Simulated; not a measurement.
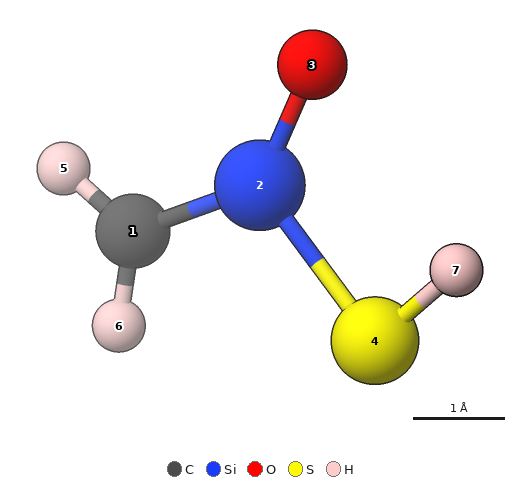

**Figure 1.** The structure (ball-and-stick view, seen at a tilt; atoms are numbered from 1 in the order of the input).

# Single-point calculation, with input and output: CH$_{3}$OSSi (charge −1)

CH$_{3}$OSSi, charge −1, computed with RKS wB97M-V/def2-TZVPPD.

The geometry comes from this level: PBE0-D4/def2-TZVPD.

### Input file
```yaml
crystal:
  periodic: [false, false, false]
  atoms:
    - {symbol: C, position_ang: [-0.724616, 0.952994, 0.781950]}
    - {symbol: Si, position_ang: [0.453654, -0.144651, 0.177727]}
    - {symbol: O, position_ang: [1.842853, -0.658313, 0.617342]}
    - {symbol: S, position_ang: [-0.226439, -1.025133, -1.708822]}
    - {symbol: H, position_ang: [-0.590629, 1.501853, 1.707840]}
    - {symbol: H, position_ang: [-1.649561, 1.127455, 0.241483]}
    - {symbol: H, position_ang: [0.894738, -1.754206, -1.817521]}
basis:
  gaussian: {orbitals: "def2-TZVPPD.json"}
total_charge: -1
hamiltonian: {xc: {name: wB97M-V}}
```

Machine: 2 threads of Arm Neoverse V1, 23 GiB of memory available, shared host.

Launched with:
```bash
dft run in.yaml --threads 2 --pin off --events-out ev --progress --plain --max-ram 4352MiB
```

### Log
```
Functional definition: wB97M-V
  name "wB97M-V"
  cite "Mardirossian & Head-Gordon, J. Chem. Phys. 144, 214110 (2016) doi:10.1063/1.4952647"
  cite "Becke, J. Chem. Phys. 107, 8554 (1997) doi:10.1063/1.475007"
  cite "Vydrov & Van Voorhis, J. Chem. Phys. 133, 244103 (2010) doi:10.1063/1.3521275"
  # Of w^i u^j: cxij and so on, Table III.
  parameter omega = 0.3/bohr
  parameter cx = 0.15
  parameter cx01 = 1.007
  parameter cx10 = 0.259
  parameter css00 = 0.443
  parameter css04 = -1.437
  parameter css10 = -4.535
  parameter css20 = -3.390
  parameter css43 = 4.278
  parameter cos00 = 1.000
  parameter cos10 = 1.358
  parameter cos20 = 2.924
  parameter cos21 = -8.812
  parameter cos60 = -1.390
  parameter cos61 = 9.142
  parameter b = 6.0
  parameter c = 0.01
  gx(w, u) = 1 - cx + cx01*u + cx10*w
  gss(w, u) = css00 + css04*u^4 + css10*w + css20*w^2 + css43*w^4*u^3
  gos(w, u) = cos00 + cos10*w + (cos20 + cos21*u)*w^2 + (cos60 + cos61*u)*w^6
  exchange = spin_sum(e_x_unif_sr(omega)*gx(b97_w, b97_u_x)) + cx*exact_x_sr(omega) + exact_x_lr(omega)
  correlation = spin_sum(e_c_pw_mod_same_spin*gss(b97_w, b97_u_same))
      + integral(e_c_pw_mod_opposite_spin*gos(b97_w_opposite, b97_u_opposite)) + vv10(b, c)
1163 factors; their error is unknown
306 factors; integrals over basis functions are off by at most 3.3e-5 eV
mean field evaluation 1: about -21842.8686 eV, gradient 4.8e1 eV
mean field evaluation 2: about -21841.2784 eV, gradient 6.0e1 eV
mean field evaluation 4: about -21847.9687 eV, gradient 2.7e0 eV
mean field evaluation 8: about -21847.9956 eV, gradient 5.2e-2 eV
mean field evaluation 16: about -21848.0146 eV, gradient 5.9e-5 eV
mean field -21848.01459101 eV, -802.8997271035 hartree, gradient 5.9e-5 eV, S^2 0.000000; 0 other end points of the search recorded, 0 dependent functions left out
reference -21848.01466001 eV, -802.8997296393 hartree; 24, 24 occupied and 203, 203 virtual orbitals, 1163 factors
Total energy: -21848.01466001 eV, -802.8997296393 hartree
```

### Key numbers

```tsv
quantity	value
outcome	converged
total energy	−21848.0147 eV
SCF solution under orbital rotations	stable
wall time	15 s (CPU time 27 s)
peak memory	0.57 GiB
```
